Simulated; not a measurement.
Related calculations, starting from BaTiO3 (Barioperovskite).

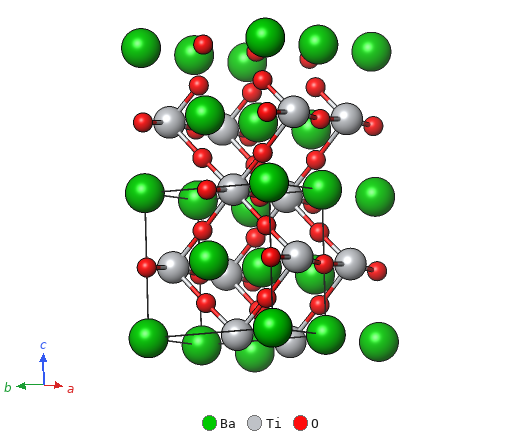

The structure (barium green, titanium light grey, oxygen red). 2×1×2 conventional cells are drawn. Some periodic images of atoms are drawn too.

The structure is orthorhombic, space group Amm2 (No. 38). Conventional cell: a = 3.986 Å, b = 5.674 Å, c = 5.690 Å, α = 90.00°, β = 90.00°, γ = 90.00°. Nearest to Ba lie 12 O at 2.77 to 2.92 Å. Nearest to Ti lie 6 O at 1.93 to 2.09 Å. O has 2 Ti at 2.00 Å and 4 Ba at 2.77 to 2.92 Å nearest. Nearest to O lie 2 Ti at 1.93 to 2.09 Å and 4 Ba at 2.81 to 2.84 Å. Farther neighbours and most contacts between anions are not listed.

```xyz
5
Lattice="3.9855 0.0000 0.0000 0.0000 2.8369 2.8451 0.0000 -2.8369 2.8451" Properties=species:S:1:pos:R:3 pbc="T T T"
Ba    0.0000    0.0000    0.0000
Ti    1.9928    0.0000    2.9157
O     0.0000    0.0000    2.7735
O     1.9928   -1.3804    4.2594
O     1.9928    1.3804    4.2594
```

The cell and positions come from the Crystallography Open Database and are kept as given unless a step says otherwise. Spin-orbit coupling is left out unless a run names it.

Gaps on one mesh (4×4×4 mesh, 268 empty bands, screening to 150 eV, PAW set soft_1 files) as the start is changed. Program: an electronic-structure code.

```csv
run,U (eV),start gap (eV),G0W0 gap (eV)
LDA,0,1.822,3.416
"LDA+U(Ti-d,1)",1,1.915,3.353
"LDA+U(Ti-d,8)",8,2.844,2.874
```

Q: Fit the last column against U by a straight line and predict the withheld run, LDA+U(Ti-d,3) (U = 3). How good is the prediction?

Least squares: the means are x = 3 and y = 3.214 eV; Σ(x − x̄)(y − ȳ) = -2.587 and Σ(x − x̄)² = 38, so the slope is -0.06807.

G0W0: 3.418 −0.0681 x eV, with an r.m.s. residual of 0.002 eV. It predicts 3.214 eV; the run gave 3.220 eV, a miss of +0.006 eV, 1 % of the range of the series. The prediction is good.

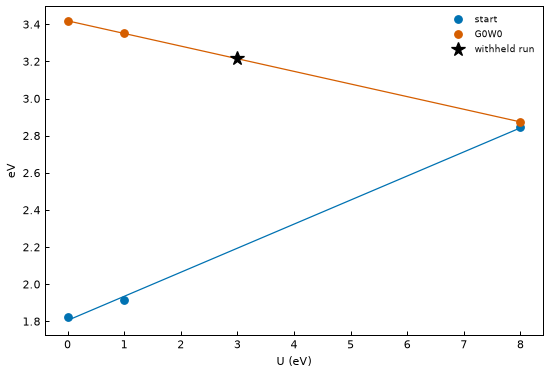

The fit and the withheld run.

The slopes are 0.130 (start) and -0.068 (G0W0) eV per unit.

Limits: not at the basis limit; no spin-orbit coupling; coarse k mesh.

Wall times in the study that this comes from, which may hold more runs than are used here (G0W0, BaTiO3, 5 atoms, k-mesh 4×4×4, cutoff 420 eV, 268 empty bands, screening cutoff 150 eV, contour deformation), all on 1 × NVIDIA H100 80GB HBM3 (shared by up to 3 runs) with 4 threads of AMD EPYC 7R13 (Zen 3), shared host:

| level | runs | wall time |
| --- | --- | --- |
| LDA | 1 | 12 s |
| LDA+U | 3 | 13 to 17 s each |

[Paths, hosts, dates, memory and timing lines, banners, echoed tables and standing remarks are left out of the program output.]

[Logs are printed without paths, hosts, clocks, repeated set-up lines and the standing remarks that a program may print on its own settings, such as how far it seeks lower states.]

[Runs of the session that timed out or met a known fault of the program may be left out.]

[Cells called generated may have been cut or substituted from an entry of the Crystallography Open Database or the Materials Project.]

[Hosts, paths, dates, database ids (printed as entryN), source tags and the programs' standing remarks are cut or masked in the printed files.]
